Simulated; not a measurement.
Geometry relaxation of CH5NSi

System: CH5NSi.
Method: RKS PBE0-D4/def2-TZVP.

Figures and captions count atoms from 1; the log counts them from 0 in places.

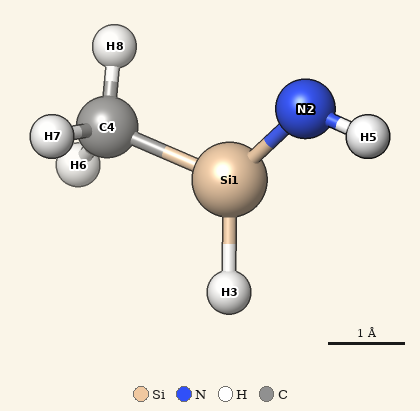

**Figure 1.** The input geometry (ball-and-stick view, seen at a tilt; atoms are numbered from 1 in the order of the input). Bond lengths as drawn: C–H 1.09 Å, C–Si 1.85 Å, H–N 1.01 Å, H–Si 1.50 Å and N–Si 1.60 Å.

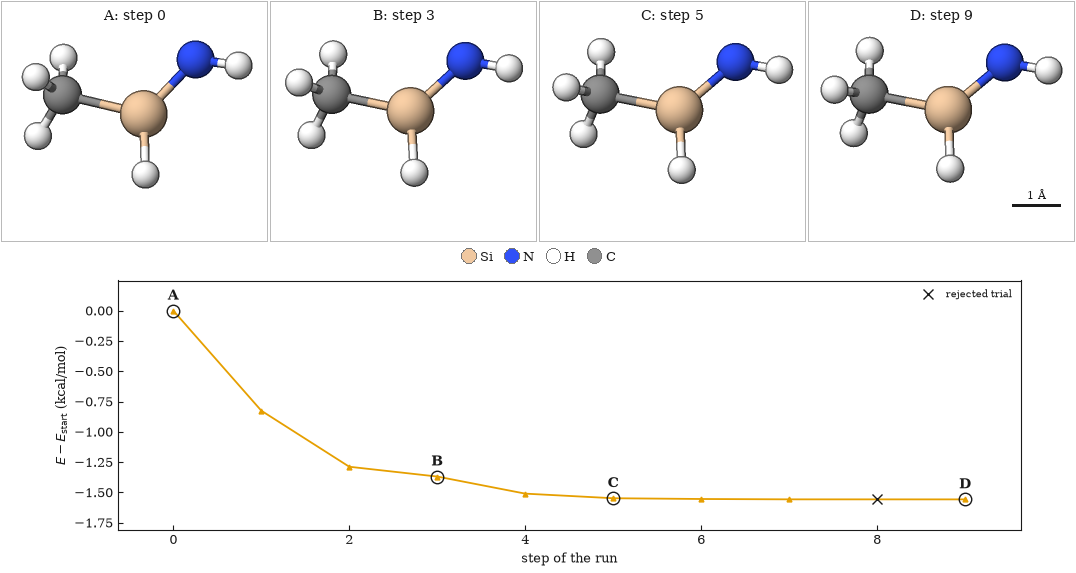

**Figure 2.** Frames of the relaxation (ball-and-stick view, seen at a tilt) above the curves, on which the letters mark them (the first geometry is step 0 here and step 1 in the log).

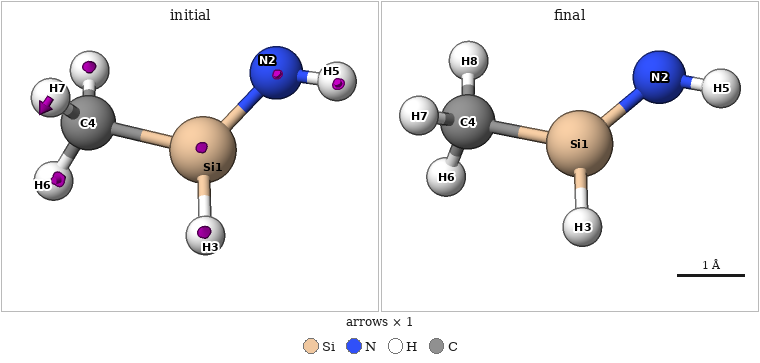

**Figure 3.** Before (left) and after (right) the relaxation, at one scale (ball-and-stick view, seen at a tilt). The pink arrows give the displacements, at true length. After 9 geometry steps the energy has fallen by 1.56 kcal/mol. The largest force component goes from 0.7 to 0.0019 eV/Å. The line search rejected the trial step at point 8 (counted from 0) and went back. The atom that moves furthest after the best rigid fit is H7 (0.32 Å). By element the largest moves are H 0.32 Å, Si 0.19 Å, N 0.15 Å, C 0.02 Å. Among the contacts that change: Si1–C4 1.855 → 1.847 Å, Si1–N2 1.600 → 1.594 Å. (Atoms are counted from 1 in the order of the input.)

The input that produced these results follows, with the program's output.

### Input file
```yaml
crystal:
  periodic: [false, false, false]
  atoms:
    - {symbol: Si, position_ang: [0.565502, 0.390232, 0.358217]}
    - {symbol: N, position_ang: [0.180775, 1.874964, -0.097500]}
    - {symbol: H, position_ang: [1.923402, -0.238723, 0.381032]}
    - {symbol: C, position_ang: [-0.625592, -0.546338, 1.428323]}
    - {symbol: H, position_ang: [0.849154, 2.477468, -0.556753]}
    - {symbol: H, position_ang: [-0.528149, -1.626251, 1.300129]}
    - {symbol: H, position_ang: [-0.426183, -0.311591, 2.477885]}
    - {symbol: H, position_ang: [-1.649950, -0.240792, 1.207613]}
basis:
  gaussian: {orbitals: def2-TZVP}
hamiltonian: {xc: pbe0, dispersion: d4}
relax: {f_tol: 0.005, max_steps: 200}
```

Run as:
```bash
dft run in.yaml --threads 4 --pin off --events-out ev --progress --plain --max-ram 9574MiB
```

### Log
```
Functional definition: PBE0
  name "PBE0"
  cite "Adamo & Barone, J. Chem. Phys. 110, 6158 (1999) doi:10.1063/1.478522"
  cite "Perdew, Burke & Ernzerhof, Phys. Rev. Lett. 77, 3865 (1996) doi:10.1103/PhysRevLett.77.3865"
  parent pbe
  parameter a = 0.25
  parameter kappa = 0.804
  parameter beta = 0.06672455060314922
  exchange = (1 - a)*pbe_x(kappa = kappa, mu = beta*pi^2/3) + a*exact_x
  correlation = pbe_c(beta = beta)
823 factors; their error is unknown
mean field evaluation 1: about -10466.8876 eV, gradient 8.0e1 eV
mean field evaluation 2: about -10420.1811 eV, gradient 1.4e2 eV
mean field evaluation 4: about -10479.8726 eV, gradient 1.2e1 eV
mean field evaluation 8: about -10480.1988 eV, gradient 2.7e-1 eV
mean field evaluation 16: about -10480.2292 eV, gradient 1.7e-4 eV
mean field -10480.22921000 eV, -385.1413197131 hartree, gradient 2.0e-5 eV, S^2 0.000000; 0 other end points of the search recorded, 0 dependent functions left out
the calculation of the forces begins
reference -10480.22923778 eV, -385.1413207337 hartree; 16, 16 occupied and 113, 113 virtual orbitals, 823 factors
relax step   1: F+E_penalty+E_count = -10480.33829120 eV  Δ(F+E_penalty+E_count) = +0.000e0 eV  max|allowed force component| = 7.000e-1 eV/Å  Δτ_max = 0.0000 Å  (28 SCF iters, accepted)
these checks for a lower state are left out or cut short: starts, cluster_reference, orbital_swaps, neighbouring_geometries, increment
823 factors; their error is unknown
mean field -10480.26543017 eV, -385.1426507796 hartree, gradient 7.2e-6 eV, S^2 0.000000; 0 other end points of the search recorded, 0 dependent functions left out
the calculation of the forces begins
reference -10480.26545822 eV, -385.1426518104 hartree; 16, 16 occupied and 113, 113 virtual orbitals, 823 factors
relax step   2: F+E_penalty+E_count = -10480.37408097 eV  Δ(F+E_penalty+E_count) = -3.579e-2 eV  max|allowed force component| = 5.376e-1 eV/Å  Δτ_max = 0.1818 Å  (30 SCF iters, accepted)
these checks for a lower state are left out or cut short: starts, cluster_reference, orbital_swaps, neighbouring_geometries, increment
823 factors; their error is unknown
mean field evaluation 32: about -10480.2853 eV, gradient 2.2e-5 eV
mean field -10480.28530418 eV, -385.1433811363 hartree, gradient 2.2e-5 eV, S^2 0.000000; 0 other end points of the search recorded, 0 dependent functions left out
the calculation of the forces begins
reference -10480.28533219 eV, -385.1433821654 hartree; 16, 16 occupied and 113, 113 virtual orbitals, 823 factors
relax step   3: F+E_penalty+E_count = -10480.39414684 eV  Δ(F+E_penalty+E_count) = -2.007e-2 eV  max|allowed force component| = 1.929e-1 eV/Å  Δτ_max = 0.0527 Å  (31 SCF iters, accepted)
these checks for a lower state are left out or cut short: starts, cluster_reference, orbital_swaps, neighbouring_geometries, increment
823 factors; their error is unknown
mean field -10480.28850106 eV, -385.1434986192 hartree, gradient 1.2e-5 eV, S^2 0.000000; 0 other end points of the search recorded, 0 dependent functions left out
the calculation of the forces begins
reference -10480.28852900 eV, -385.1434996461 hartree; 16, 16 occupied and 113, 113 virtual orbitals, 823 factors
relax step   4: F+E_penalty+E_count = -10480.39765546 eV  Δ(F+E_penalty+E_count) = -3.509e-3 eV  max|allowed force component| = 3.415e-1 eV/Å  Δτ_max = 0.0991 Å  (31 SCF iters, accepted)
these checks for a lower state are left out or cut short: starts, cluster_reference, orbital_swaps, neighbouring_geometries, increment
823 factors; their error is unknown
mean field -10480.29491313 eV, -385.1437342585 hartree, gradient 8.2e-6 eV, S^2 0.000000; 0 other end points of the search recorded, 0 dependent functions left out
the calculation of the forces begins
reference -10480.29494104 eV, -385.1437352841 hartree; 16, 16 occupied and 113, 113 virtual orbitals, 823 factors
relax step   5: F+E_penalty+E_count = -10480.40376803 eV  Δ(F+E_penalty+E_count) = -6.113e-3 eV  max|allowed force component| = 1.114e-1 eV/Å  Δτ_max = 0.0769 Å  (31 SCF iters, accepted)
these checks for a lower state are left out or cut short: starts, cluster_reference, orbital_swaps, neighbouring_geometries, increment
823 factors; their error is unknown
mean field -10480.29647106 eV, -385.1437915113 hartree, gradient 1.3e-5 eV, S^2 0.000000; 0 other end points of the search recorded, 0 dependent functions left out
the calculation of the forces begins
reference -10480.29649899 eV, -385.1437925379 hartree; 16, 16 occupied and 113, 113 virtual orbitals, 823 factors
relax step   6: F+E_penalty+E_count = -10480.40541644 eV  Δ(F+E_penalty+E_count) = -1.648e-3 eV  max|allowed force component| = 1.512e-2 eV/Å  Δτ_max = 0.0395 Å  (31 SCF iters, accepted)
these checks for a lower state are left out or cut short: starts, cluster_reference, orbital_swaps, neighbouring_geometries, increment
823 factors; their error is unknown
mean field -10480.29674613 eV, -385.1438016201 hartree, gradient 1.5e-5 eV, S^2 0.000000; 0 other end points of the search recorded, 0 dependent functions left out
the calculation of the forces begins
reference -10480.29677408 eV, -385.1438026473 hartree; 16, 16 occupied and 113, 113 virtual orbitals, 823 factors
relax step   7: F+E_penalty+E_count = -10480.40568731 eV  Δ(F+E_penalty+E_count) = -2.709e-4 eV  max|allowed force component| = 3.441e-3 eV/Å  Δτ_max = 0.0217 Å  (31 SCF iters, accepted)
these checks for a lower state are left out or cut short: starts, cluster_reference, orbital_swaps, neighbouring_geometries, increment
823 factors; their error is unknown
mean field evaluation 64: about -10480.2969 eV, gradient 7.5e-5 eV
mean field -10480.29687348 eV, -385.1438063000 hartree, gradient 1.3e-5 eV, S^2 0.000000; 0 other end points of the search recorded, 0 dependent functions left out
the calculation of the forces begins
reference -10480.29690147 eV, -385.1438073285 hartree; 16, 16 occupied and 113, 113 virtual orbitals, 823 factors
relax step   8: F+E_penalty+E_count = -10480.40581367 eV  Δ(F+E_penalty+E_count) = -1.264e-4 eV  max|allowed force component| = 1.591e-2 eV/Å  Δτ_max = 0.0326 Å  (31 SCF iters, accepted)
these checks for a lower state are left out or cut short: starts, cluster_reference, orbital_swaps, neighbouring_geometries, increment
823 factors; their error is unknown
mean field -10480.29680628 eV, -385.1438038306 hartree, gradient 1.5e-5 eV, S^2 0.000000; 0 other end points of the search recorded, 0 dependent functions left out
the calculation of the forces begins
reference -10480.29683425 eV, -385.1438048583 hartree; 16, 16 occupied and 113, 113 virtual orbitals, 823 factors
relax step   9: F+E_penalty+E_count = -10480.40574752 eV  Δ(F+E_penalty+E_count) = +6.614e-5 eV  max|allowed force component| = 1.759e-2 eV/Å  Δτ_max = 0.0037 Å  (31 SCF iters, rejected (line search))
these checks for a lower state are left out or cut short: starts, cluster_reference, orbital_swaps, neighbouring_geometries, increment
823 factors; their error is unknown
mean field -10480.29688862 eV, -385.1438068564 hartree, gradient 1.2e-5 eV, S^2 0.000000; 0 other end points of the search recorded, 0 dependent functions left out
the calculation of the forces begins
reference -10480.29691660 eV, -385.1438078847 hartree; 16, 16 occupied and 113, 113 virtual orbitals, 823 factors
relax step  10: F+E_penalty+E_count = -10480.40582831 eV  Δ(F+E_penalty+E_count) = -1.464e-5 eV  max|allowed force component| = 1.896e-3 eV/Å  Δτ_max = 0.0008 Å  (23 SCF iters, accepted)
823 factors; their error is unknown
mean field evaluation 96: about -10480.2969 eV, gradient 3.4e-3 eV
mean field -10480.29688862 eV, -385.1438068564 hartree, gradient 1.2e-5 eV, S^2 0.000000; 1 other end points of the search recorded, 0 dependent functions left out
the calculation of the forces begins
reference -10480.29691660 eV, -385.1438078847 hartree; 16, 16 occupied and 113, 113 virtual orbitals, 823 factors
Total energy: -10480.40585629 eV, -385.1478113443 hartree
Atom 0 at     0.605234     0.479622     0.519047 Å, force     0.000072    -0.001168     0.000732 eV/Å
Atom 1 at     0.147462     1.810286    -0.229101 Å, force     0.000639     0.001896    -0.001318 eV/Å
Atom 2 at     1.978866    -0.103243     0.581415 Å, force     0.000264    -0.000133     0.000000 eV/Å
Atom 3 at    -0.626849    -0.536269     1.447876 Å, force     0.000087    -0.000091    -0.000010 eV/Å
Atom 4 at     0.811077     2.376147    -0.741393 Å, force    -0.000970    -0.000614     0.000624 eV/Å
Atom 5 at    -0.671977    -1.551159     1.043237 Å, force    -0.000026    -0.000018    -0.000052 eV/Å
Atom 6 at    -0.341719    -0.619691     2.500256 Å, force     0.000019     0.000137     0.000028 eV/Å
Atom 7 at    -1.613134    -0.076724     1.377609 Å, force    -0.000085    -0.000009    -0.000004 eV/Å
Dipole moment:     0.215535    -0.456020     0.243099 e Å
```

### Trajectory as extended XYZ (Å, eV, eV/Å), 10 frames, from step=1 to step=10
```
8
Properties=species:S:1:pos:R:3:forces:R:3 step=1 energy=-10480.33829
Si    0.5655    0.3902    0.3582    0.0889   0.4602   0.7000
N     0.1808    1.8750   -0.0975   -0.0048  -0.3029  -0.0663
H     1.9234   -0.2387    0.3810   -0.0658  -0.0485  -0.2316
C    -0.6256   -0.5463    1.4283   -0.1196  -0.0806  -0.2905
H     0.8492    2.4775   -0.5568    0.0243  -0.0165  -0.1085
H    -0.5281   -1.6263    1.3001   -0.0251  -0.0080   0.0162
H    -0.4262   -0.3116    2.4779    0.0898   0.0147  -0.0195
H    -1.6500   -0.2408    1.2076    0.0122  -0.0184   0.0001
8
Properties=species:S:1:pos:R:3:forces:R:3 step=2 energy=-10480.37408
Si    0.6218    0.4627    0.5152   -0.2008   0.2610  -0.5376
N     0.1851    1.8814   -0.1019    0.2632  -0.3766   0.0725
H     1.9496   -0.2330    0.3463   -0.2184   0.1158   0.1353
C    -0.6347   -0.5479    1.4428    0.2067   0.1096   0.1496
H     0.8211    2.4418   -0.6656   -0.1032  -0.1729   0.2479
H    -0.5497   -1.6197    1.2356    0.0646   0.1277  -0.0077
H    -0.4579   -0.3973    2.5155   -0.0971  -0.1169  -0.0462
H    -1.6463   -0.2090    1.2112    0.0850   0.0523  -0.0137
8
Properties=species:S:1:pos:R:3:forces:R:3 step=3 energy=-10480.39415
Si    0.6027    0.4437    0.4699   -0.1057   0.1929  -0.0843
N     0.1779    1.8702   -0.1172    0.1473  -0.1742   0.0372
H     1.9371   -0.2305    0.3620   -0.0916   0.0372   0.0250
C    -0.6299   -0.5451    1.4419    0.0938   0.0569  -0.0144
H     0.8339    2.4517   -0.6276   -0.0702  -0.1099   0.0635
H    -0.5416   -1.6162    1.2456    0.0144   0.0272  -0.0068
H    -0.4481   -0.3847    2.5099   -0.0181  -0.0506  -0.0126
H    -1.6430   -0.2101    1.2144    0.0299   0.0206  -0.0077
8
Properties=species:S:1:pos:R:3:forces:R:3 step=4 energy=-10480.39766
Si    0.6053    0.4546    0.4922    0.1360   0.1486  -0.1356
N     0.1603    1.8406   -0.1554    0.0404   0.0501  -0.0383
H     1.9554   -0.1833    0.4430   -0.0172  -0.0013   0.0198
C    -0.6179   -0.5305    1.4368   -0.3329  -0.3415   0.3123
H     0.8175    2.4152   -0.6669   -0.0164  -0.0141   0.0007
H    -0.5907   -1.5932    1.1650    0.0352   0.1417  -0.0060
H    -0.4116   -0.4768    2.5145    0.0217   0.0048  -0.1317
H    -1.6293   -0.1477    1.2699    0.1332   0.0117  -0.0212
8
Properties=species:S:1:pos:R:3:forces:R:3 step=5 energy=-10480.40377
Si    0.5926    0.4757    0.5018    0.1114  -0.0856   0.0183
N     0.1608    1.8410   -0.1961   -0.0628  -0.0181   0.0240
H     1.9500   -0.1523    0.5100   -0.0176   0.0336  -0.0077
C    -0.6270   -0.5404    1.4480   -0.0204   0.0426  -0.0202
H     0.8283    2.4020   -0.7069    0.0191   0.0115  -0.0153
H    -0.6166   -1.5801    1.1091    0.0018   0.0292  -0.0099
H    -0.3729   -0.5431    2.5124   -0.0068   0.0023  -0.0158
H    -1.6263   -0.1238    1.3207   -0.0247  -0.0155   0.0266
8
Properties=species:S:1:pos:R:3:forces:R:3 step=6 energy=-10480.40542
Si    0.6030    0.4738    0.5098   -0.0081  -0.0075   0.0066
N     0.1533    1.8243   -0.2065   -0.0012   0.0059  -0.0048
H     1.9674   -0.1328    0.5376    0.0037   0.0032   0.0019
C    -0.6276   -0.5367    1.4473    0.0151   0.0052  -0.0066
H     0.8159    2.3906   -0.7194    0.0008  -0.0006  -0.0022
H    -0.6398   -1.5665    1.0802   -0.0070   0.0016   0.0042
H    -0.3616   -0.5725    2.5076   -0.0043  -0.0079  -0.0021
H    -1.6217   -0.1013    1.3424    0.0010   0.0002   0.0031
8
Properties=species:S:1:pos:R:3:forces:R:3 step=7 energy=-10480.40569
Si    0.6038    0.4761    0.5135    0.0034  -0.0003  -0.0001
N     0.1509    1.8189   -0.2156   -0.0021   0.0009  -0.0014
H     1.9723   -0.1207    0.5549   -0.0003   0.0020   0.0015
C    -0.6270   -0.5365    1.4474   -0.0007  -0.0008   0.0005
H     0.8140    2.3849   -0.7283    0.0007  -0.0008  -0.0008
H    -0.6531   -1.5608    1.0658   -0.0021   0.0003  -0.0011
H    -0.3539   -0.5917    2.5049    0.0001  -0.0022   0.0002
H    -1.6182   -0.0912    1.3563    0.0010   0.0009   0.0014
8
Properties=species:S:1:pos:R:3:forces:R:3 step=8 energy=-10480.40581
Si    0.6053    0.4799    0.5196    0.0045  -0.0035  -0.0035
N     0.1472    1.8098   -0.2297    0.0008   0.0017   0.0026
H     1.9792   -0.1032    0.5815   -0.0044   0.0027   0.0013
C    -0.6269   -0.5362    1.4480   -0.0046  -0.0103   0.0075
H     0.8109    2.3761   -0.7413   -0.0003  -0.0004  -0.0014
H    -0.6720   -1.5513    1.0425   -0.0004   0.0158   0.0074
H    -0.3415   -0.6201    2.5008   -0.0058   0.0007  -0.0159
H    -1.6133   -0.0760    1.3777    0.0103  -0.0066   0.0020
8
Properties=species:S:1:pos:R:3:forces:R:3 step=9 energy=-10480.40575 accepted=F
Si    0.6050    0.4782    0.5170    0.0038   0.0161   0.0176
N     0.1479    1.8118   -0.2266   -0.0019  -0.0121  -0.0148
H     1.9796   -0.1018    0.5836   -0.0020  -0.0053  -0.0083
C    -0.6268   -0.5365    1.4473   -0.0033  -0.0063   0.0033
H     0.8104    2.3749   -0.7432    0.0016   0.0048   0.0074
H    -0.6734   -1.5515    1.0430   -0.0011   0.0035   0.0017
H    -0.3408   -0.6200    2.4996    0.0005   0.0010  -0.0056
H    -1.6129   -0.0760    1.3782    0.0023  -0.0017  -0.0013
8
Properties=species:S:1:pos:R:3:forces:R:3 step=10 energy=-10480.40583
Si    0.6052    0.4796    0.5190    0.0001  -0.0012   0.0007
N     0.1475    1.8103   -0.2291    0.0006   0.0019  -0.0013
H     1.9789   -0.1032    0.5814    0.0003  -0.0001   0.0000
C    -0.6268   -0.5363    1.4479    0.0001  -0.0001   0.0000
H     0.8111    2.3761   -0.7414   -0.0010  -0.0006   0.0006
H    -0.6720   -1.5512    1.0432    0.0000   0.0000  -0.0001
H    -0.3417   -0.6197    2.5003    0.0000   0.0001   0.0000
H    -1.6131   -0.0767    1.3776   -0.0001   0.0000   0.0000
```

### Key numbers

```tsv
quantity	value
outcome	converged
total energy	−10480.4059 eV
mean-field energy	−10480.2969 eV
dispersion energy	−0.1089 eV
SCF solution under orbital rotations	stable
largest force (length of the vector) at the end	0.002 eV/Å
dipole moment	2.69 D
hardware	4 threads of Arm Neoverse V1, 23 GiB of memory available, shared host
wall time	12 s (CPU time 41 s)
peak memory	0.52 GiB
```
